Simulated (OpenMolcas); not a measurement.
Multiconfigurational calculation for Cr³⁺

System: Cr³⁺, among 3 point charges of −2 e at 1.99 Å, trigonal planar (D3h), whose field is part of the energies.
Method: state-averaged CASSCF, active space 3 electrons in the shell 3d, basis ANO-RCC-VTZP, DKH2 scalar Hamiltonian, spin-orbit coupling by RASSI with atomic mean-field integrals (OpenMolcas).

### The input
```
&GATEWAY
Coord
1

Cr 0.0 0.0 0.0
Basis=ANO-RCC-VTZP
Group=NoSym
NoMove
AngMom=0.0 0.0 0.0
AMFI
XField
3 Angstrom 0
1.990000 0.000000 0.000000 -2.000000
-0.995000 1.723391 0.000000 -2.000000
-0.995000 -1.723391 0.000000 -2.000000
&SEWARD
&RASSCF
FileOrb=start.orb
Symmetry=1
Spin=4
nActEl=3 0 0
Inactive=9
Ras2=5
CIRoot=10 10 1
SDav=10
CIMx=300
Iter=120 100
PrWF=0.3
OrbListing=Nothing
MaxOrb=0
>>> COPY $Project.JobIph JOB001
&RASSCF
FileOrb=start.orb
Symmetry=1
Spin=2
nActEl=3 0 0
Inactive=9
Ras2=5
CIRoot=40 40 1
SDav=40
CIMx=300
Iter=120 100
PrWF=0.3
OrbListing=Nothing
MaxOrb=0
>>> COPY $Project.JobIph JOB002
&RASSI
NrOfJobIphs=2 10 40
1 2 3 4 5 6 7 8 9 10
1 2 3 4 5 6 7 8 9 10 11 12 13 14 15 16 17 18 19 20 21 22 23 24 25 26 27
28 29 30 31 32 33 34 35 36 37 38 39 40
IphNames
JOB001
JOB002
EJob
SpinOrbit
DIPRint=1.0
SOCoupling=1000.0
Subsets=2
Property=9
'ANGMOM' 1 'ANGMOM' 2 'ANGMOM' 3 'MLTPL  1' 1 'MLTPL  1' 2 'MLTPL  1' 3
'AMFI' 1 'AMFI' 2 'AMFI' 3
SOProperty=3
'ANGMOM' 1 'ANGMOM' 2 'ANGMOM' 3
```

The file start.orb holds starting orbitals from an earlier step. A driver script formed the levels outside the program, from RASSI's spin-orbit matrix and the active-space energies, averaged over the components of each term or state.

Hardware: 1 thread of Arm Neoverse V1, 24 GiB of memory available, shared host.

Launched with:
```bash
OMP_NUM_THREADS=1 MOLCAS_MEM=1689 MOLCAS_PROJECT=a pymolcas a.inp > a.log  # once for each step of the input, in one work folder
```

### Log (extracts)
```
--- SEWARD ---
Basis set label: CR.ANO-RCC...6S5P3D2F1G.

      Electronic valence basis set:
      ------------------
      Associated Effective Charge  24.000000 au
      Associated Actual Charge     24.000000 au
      Nuclear Model: Point charge

      Shell  nPrim  nBasis  Cartesian Spherical Contaminant
         s      21       6        X
         p      15       5        X
         d      10       3                 X
         f       6       2                 X
         g       4       1                 X
                  Relativistic Douglas-Kroll-Hess integrals:
                    - DKH order of Hamiltonian: 2
                    - DKH order of Properties : 0
                  Atomic mean-field integrals
--- RASSCF ---
Wave function specifications:
      -----------------------------

      Number of closed shell electrons          18
      Number of electrons in active shells       3
      Max number of holes in RAS1 space          0
      Max nr of electrons in RAS3 space          0
      Number of inactive orbitals                9
      Number of active orbitals                  5
      Number of secondary orbitals              45
      Spin quantum number                      1.5
      State symmetry                             1
Orbital specifications:
      -----------------------

      Symmetry species                           1
                                                 a
      Frozen orbitals                            0
      Inactive orbitals                          9
      Active orbitals                            5
      RAS1 orbitals                              0
      RAS2 orbitals                              5
      RAS3 orbitals                              0
      Secondary orbitals                        45
      Deleted orbitals                           0
      Number of basis functions                 59
      Number of CSFs                            10
      Number of root(s) required                10
      Iter CI   SX   CI       RASSCF       Energy    max ROT     max BLB   max BLB  Level Ln srch  Step   QN
          iter iter root      energy       change     param      element    value   shift minimum  type update
 Nr of preliminary CI iterations:   1
      Total energies have been shifted. Add                -1000.00 au
        1   1   13    0   -52.27670789    0.00E+00  -2.40E-01*   7  21 1 -3.94E-01*  0.04   0.00    SX    NO
        2   1   15    0   -52.52214401   -2.45E-01* -4.94E-02    9  23 1  2.11E-01*  0.31   0.00    SX    NO
        3   1   14    0   -52.54337648   -2.12E-02* -2.31E-02    7  21 1 -5.45E-02*  0.20   0.00    SX    NO
        4   1   13    0   -52.54567339   -2.30E-03* -1.04E-02    9  23 1  2.56E-02*  0.24   0.00    SX    NO
        5   1   12    0   -52.54606102   -3.88E-04*  3.01E-03    7  21 1 -9.35E-03*  0.22   0.71    QN   YES
        6   1    9    0   -52.54613559   -7.46E-05* -3.15E-04    7  14 1  1.31E-04*  0.23   1.01    QN   YES
        7   1    8    0   -52.54613568   -8.18E-08*  9.71E-05    9  23 1  6.79E-05   0.23   0.88    QN   YES
        8   1    6    0   -52.54613569   -1.04E-08* -4.48E-06    7  14 1  1.35E-05   0.23   1.07    QN   YES
        9   1    5    0   -52.54613569   -2.22E-10  -1.27E-06    7  14 1  3.20E-06   0.23   1.12    QN   YES
      Convergence after  9 iterations
       10   1    5    0   -52.54613569   -9.09E-12  -1.27E-06    9  23 1 -8.61E-07   0.23   1.12    QN   YES
      Natural orbitals and occupation numbers for root  1
      sym 1:   0.500000   0.500000   1.000000   0.500000   0.500000
      Natural orbitals and occupation numbers for root  2
      sym 1:   0.500000   0.500000   1.000000   0.500000   0.500000
      Natural orbitals and occupation numbers for root  3
      sym 1:   0.327283   0.327283   1.000000   0.672717   0.672717
::    RASSCF root number  1 Total energy:  -1052.58098206
::    RASSCF root number  2 Total energy:  -1052.58097374
::    RASSCF root number  3 Total energy:  -1052.57445948
::    RASSCF root number  4 Total energy:  -1052.57169763
::    RASSCF root number  5 Total energy:  -1052.57169763
::    RASSCF root number  6 Total energy:  -1052.56768342
::    RASSCF root number  7 Total energy:  -1052.56768342
::    RASSCF root number  8 Total energy:  -1052.50626876
::    RASSCF root number  9 Total energy:  -1052.46995536
::    RASSCF root number 10 Total energy:  -1052.46995536
--- RASSCF ---
Wave function specifications:
      -----------------------------

      Number of closed shell electrons          18
      Number of electrons in active shells       3
      Max number of holes in RAS1 space          0
      Max nr of electrons in RAS3 space          0
      Number of inactive orbitals                9
      Number of active orbitals                  5
      Number of secondary orbitals              45
      Spin quantum number                      0.5
      State symmetry                             1
Orbital specifications:
      -----------------------

      Symmetry species                           1
                                                 a
      Frozen orbitals                            0
      Inactive orbitals                          9
      Active orbitals                            5
      RAS1 orbitals                              0
      RAS2 orbitals                              5
      RAS3 orbitals                              0
      Secondary orbitals                        45
      Deleted orbitals                           0
      Number of basis functions                 59
      Number of CSFs                            40
      Number of root(s) required                40
      Iter CI   SX   CI       RASSCF       Energy    max ROT     max BLB   max BLB  Level Ln srch  Step   QN
          iter iter root      energy       change     param      element    value   shift minimum  type update
 Nr of preliminary CI iterations:   1
      Total energies have been shifted. Add                -1000.00 au
        1   1   12    0   -52.43051192    0.00E+00  -1.29E-02   10  27 1 -9.07E-03*  0.22   0.00    SX    NO
        2   1   12    0   -52.43139835   -8.86E-04* -2.52E-03    7  23 1 -1.26E-02*  0.20   0.00    SX    NO
        3   1   11    0   -52.43147242   -7.41E-05* -1.49E-03    7  23 1  3.05E-03*  0.21   0.00    SX    NO
        4   1   10    0   -52.43148373   -1.13E-05* -5.85E-04    7  23 1 -1.83E-03*  0.20   0.00    SX    NO
        5   1   10    0   -52.43148571   -1.99E-06* -2.05E-04    7  23 1  6.84E-04*  0.20   0.70    QN   YES
        6   1    7    0   -52.43148617   -4.56E-07*  6.81E-06    6  16 1 -1.74E-05   0.20   1.01    QN   YES
        7   1    5    0   -52.43148617   -6.14E-10  -2.91E-06    6  16 1 -5.17E-06   0.20   1.24    QN   YES
      Convergence after  7 iterations
        8   1    5    0   -52.43148617   -3.73E-11  -2.91E-06    7  23 1  5.11E-07   0.20   1.24    QN   YES
      Natural orbitals and occupation numbers for root  1
      sym 1:   0.810576   0.737459   0.706361   0.374213   0.371391
      Natural orbitals and occupation numbers for root  2
      sym 1:   0.810570   0.374886   0.737459   0.370723   0.706361
      Natural orbitals and occupation numbers for root  3
      sym 1:   0.377454   0.377454   0.854647   0.535798   0.854647
::    RASSCF root number  1 Total energy:  -1052.50117809
::    RASSCF root number  2 Total energy:  -1052.50117809
::    RASSCF root number  3 Total energy:  -1052.50099961
::    RASSCF root number  4 Total energy:  -1052.49774999
::    RASSCF root number  5 Total energy:  -1052.49774999
::    RASSCF root number  6 Total energy:  -1052.49553476
::    RASSCF root number  7 Total energy:  -1052.49326709
::    RASSCF root number  8 Total energy:  -1052.49319748
::    RASSCF root number  9 Total energy:  -1052.49235178
::    RASSCF root number 10 Total energy:  -1052.49235178
::    RASSCF root number 11 Total energy:  -1052.48553178
::    RASSCF root number 12 Total energy:  -1052.48553178
::    RASSCF root number 13 Total energy:  -1052.48541431
::    RASSCF root number 14 Total energy:  -1052.48541431
::    RASSCF root number 15 Total energy:  -1052.47963237
::    RASSCF root number 16 Total energy:  -1052.47963237
::    RASSCF root number 17 Total energy:  -1052.46761071
::    RASSCF root number 18 Total energy:  -1052.46761071
::    RASSCF root number 19 Total energy:  -1052.46383668
::    RASSCF root number 20 Total energy:  -1052.46380139
::    RASSCF root number 21 Total energy:  -1052.45727463
::    RASSCF root number 22 Total energy:  -1052.44474154
::    RASSCF root number 23 Total energy:  -1052.44474154
::    RASSCF root number 24 Total energy:  -1052.44309751
::    RASSCF root number 25 Total energy:  -1052.44309751
::    RASSCF root number 26 Total energy:  -1052.44055079
::    RASSCF root number 27 Total energy:  -1052.42872535
::    RASSCF root number 28 Total energy:  -1052.42872535
::    RASSCF root number 29 Total energy:  -1052.38478445
::    RASSCF root number 30 Total energy:  -1052.38478444
--- RASSI ---
SPIN-FREE ENERGIES:
  (Shifted by EMIN (a.u.) =      -1052.5809820648)

 SF State       Relative EMIN(au)   Rel lowest level(eV)    D:o, cm**(-1)      L_eff

     1             0.0000000000        0.0000000000              0.0000         3.0
     2             0.0000083234        0.0002264900              1.8268         3.0
     3             0.0065225817        0.1774884890           1431.5412         2.7
     4             0.0092844344        0.2526423293           2037.6978         3.0
     5             0.0092844392        0.2526424599           2037.6989         3.0
     6             0.0132986424        0.3618744951           2918.7146         2.9
     7             0.0132986440        0.3618745387           2918.7150         2.9
     8             0.0747133052        2.0330526049          16397.6751         1.6
    11             0.0798039754        2.1715767985          17514.9481         3.8
    12             0.0798039759        2.1715768128          17514.9482         3.8
    13             0.0799824582        2.1764335643          17554.1205         3.9
    14             0.0832320739        2.2648601120          18267.3287         4.0
    15             0.0832320761        2.2648601721          18267.3292         4.0
    16             0.0854473070        2.3251396740          18753.5162         4.8
    17             0.0877149795        2.3868461874          19251.2128         4.1
    18             0.0877845854        2.3887402595          19266.4895         4.1
    19             0.0886302803        2.4117527910          19452.0981         4.8
    20             0.0886302822        2.4117528431          19452.0985         4.8
    21             0.0954502858        2.5973345937          20948.9163         4.3
    22             0.0954502873        2.5973346352          20948.9166         4.3
    23             0.0955677545        2.6005310797          20974.6977         4.1
    24             0.0955677545        2.6005310797          20974.6977         4.1
    25             0.1013496981        2.7578657818          22243.6876         1.6
    26             0.1013496981        2.7578657818          22243.6876         1.6
     9             0.1110267054        3.0211905643          24367.5452         1.2
    10             0.1110267086        3.0211906523          24367.5459         1.2
    27             0.1133713529        3.0849916733          24882.1359         3.1
    28             0.1133713548        3.0849917260          24882.1363         3.1
    29             0.1171453874        3.1876883844          25710.4407         4.8
    30             0.1171806792        3.1886487235          25718.1864         4.8
    31             0.1237074300        3.3662506584          27150.6426         1.3
    32             0.1362405280        3.7072936298          29901.3397         2.2
    33             0.1362405285        3.7072936438          29901.3398         2.2
    34             0.1378845535        3.7520298424          30262.1615         4.9
    35             0.1378845535        3.7520298424          30262.1615         4.9
    36             0.1404312776        3.8213297360          30821.1029         2.0
    37             0.1522567174        4.1431163448          33416.4869         5.0
    38             0.1522567174        4.1431163448          33416.4869         5.0
    39             0.1961976188        5.3388091857          43060.4001         3.0
    40             0.1961976204        5.3388092282          43060.4004         3.0
Eigenvalues of complex Hamiltonian:
   -----------------------------------
  (Shifted by EMIN (a.u.) =      -1052.5809820648)

 SO State       Relative EMIN(au)   Rel lowest level(eV)    D:o, cm**(-1)     J-value

     1            -0.0020863161        0.0000000000              0.0000         1.5
     2            -0.0020863161        0.0000000000              0.0000         1.5
     3            -0.0007800901        0.0355442223            286.6835         1.9
     4            -0.0007800901        0.0355442223            286.6835         1.9
     5             0.0005572224        0.0719343488            580.1897         2.0
     6             0.0005572224        0.0719343488            580.1897         2.0
     7             0.0019261198        0.1091839436            880.6279         1.7
     8             0.0019261198        0.1091839436            880.6279         1.7
     9             0.0059912950        0.2198029956           1772.8307         2.5
    10             0.0059912950        0.2198029956           1772.8307         2.5
    11             0.0062657151        0.2272703492           1833.0590         2.6
    12             0.0062657151        0.2272703492           1833.0590         2.6
    13             0.0077249267        0.2669775196           2153.3189         2.4
    14             0.0077249267        0.2669775196           2153.3189         2.4
    15             0.0085786761        0.2902092227           2340.6952         2.7
    16             0.0085786761        0.2902092227           2340.6952         2.7
    17             0.0095089176        0.3155223844           2544.8597         2.7
    18             0.0095089176        0.3155223844           2544.8597         2.7
    19             0.0106496788        0.3465640781           2795.2278         2.7
    20             0.0106496788        0.3465640781           2795.2278         2.7
    21             0.0127328144        0.4032490848           3252.4232         3.1
    22             0.0127328144        0.4032490848           3252.4232         3.1
    23             0.0135545958        0.4256108954           3432.7834         3.8
    24             0.0135545958        0.4256108954           3432.7834         3.8
    25             0.0139850237        0.4373234362           3527.2514         3.8
    26             0.0139850237        0.4373234362           3527.2514         3.8
    27             0.0142200873        0.4437198419           3578.8419         3.3
    28             0.0142200873        0.4437198419           3578.8419         3.3
    29             0.0745824231        2.0862626763          16826.8433         1.9
    30             0.0745824231        2.0862626763          16826.8433         1.9
    31             0.0746108523        2.0870362752          16833.0828         2.3
    32             0.0746108523        2.0870362752          16833.0828         2.3
    33             0.0788772154        2.2031299296          17769.4412         3.5
    34             0.0788772154        2.2031299296          17769.4412         3.5
    35             0.0797902910        2.2279759823          17969.8382         4.3
    36             0.0797902910        2.2279759823          17969.8382         4.3
    37             0.0799208168        2.2315277686          17998.4853         3.4
    38             0.0799208168        2.2315277686          17998.4853         3.4
    39             0.0822919019        2.2960482817          18518.8783         3.9
    40             0.0822919019        2.2960482817          18518.8783         3.9
    41             0.0841140420        2.3456312406          18918.7918         3.5
Weights of the five most important spin-orbit-free states for each spin-orbit state.

 SO State  Total energy (au)           Spin-free states, spin, and weights
 -------------------------------------------------------------------------------------------------------
    1        -0.002086       1 1.5  0.4972    2 1.5  0.4952    4 1.5  0.0035    5 1.5  0.0035   28 0.5  0.0001
    2        -0.002086       1 1.5  0.4972    2 1.5  0.4952    4 1.5  0.0035    5 1.5  0.0035   28 0.5  0.0001
    3        -0.000780       1 1.5  0.4980    2 1.5  0.4919    4 1.5  0.0049    5 1.5  0.0049   27 0.5  0.0000
    4        -0.000780       1 1.5  0.4980    2 1.5  0.4919    4 1.5  0.0049    5 1.5  0.0049   27 0.5  0.0000
    5         0.000557       2 1.5  0.4991    1 1.5  0.4930    4 1.5  0.0038    5 1.5  0.0038   23 0.5  0.0001
    6         0.000557       2 1.5  0.4991    1 1.5  0.4930    4 1.5  0.0038    5 1.5  0.0038   23 0.5  0.0001
    7         0.001926       2 1.5  0.5008    1 1.5  0.4988   23 0.5  0.0002   24 0.5  0.0002   34 0.5  0.0000
    8         0.001926       2 1.5  0.5008    1 1.5  0.4988   23 0.5  0.0002   24 0.5  0.0002   35 0.5  0.0000
    9         0.005991       3 1.5  0.9129    6 1.5  0.0350    7 1.5  0.0350    4 1.5  0.0083    5 1.5  0.0083
   10         0.005991       3 1.5  0.9129    6 1.5  0.0350    7 1.5  0.0350    4 1.5  0.0083    5 1.5  0.0083
   11         0.006266       3 1.5  0.9599    7 1.5  0.0153    6 1.5  0.0153    4 1.5  0.0044    5 1.5  0.0044
   12         0.006266       3 1.5  0.9599    7 1.5  0.0153    6 1.5  0.0153    4 1.5  0.0044    5 1.5  0.0044
```

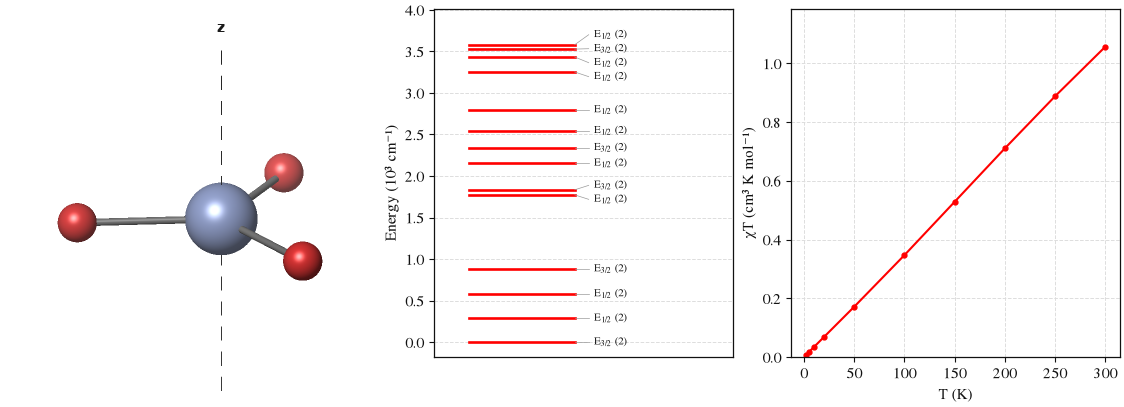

**Figure 1.** Cr³⁺ (3d³) among 3 point charges of −2 e at 1.99 Å, arranged as: trigonal planar (D3h), with its levels and susceptibility. Labels give the representation in O, Td, D4 or D3 as the site allows (double group for half-integer spin) where it could be assigned and, in brackets, the degeneracy; spin-free states, where drawn, share the zero of the spin-orbit levels. Powder susceptibility by Van Vleck's formula. The ground level is E₃/₂, a Kramers doublet, 100 % from states of spin multiplicity 4. Its principal g values are all close to zero. The next level lies at 287 cm⁻¹ (E₁/₂). χT is 0.00684 cm³ K mol⁻¹ at 2 K and 1.06 at 300 K, an effective moment of 2.91 μB.

### Summary

| quantity | value |
| --- | --- |
| outcome | converged |
| energy of the lowest spin-free term | −1052.58098 hartree |
| energy of the lowest spin-orbit level | −1052.58307 hartree |
| largest spread among components of a term | 0.0 cm⁻¹ |
| wall time | 12 s |

### Remarks

Without dynamic correlation the splittings between terms come out too large, often by 20 to 50 %. Caveats: point charges lack covalency, field too small at true ligand charges.
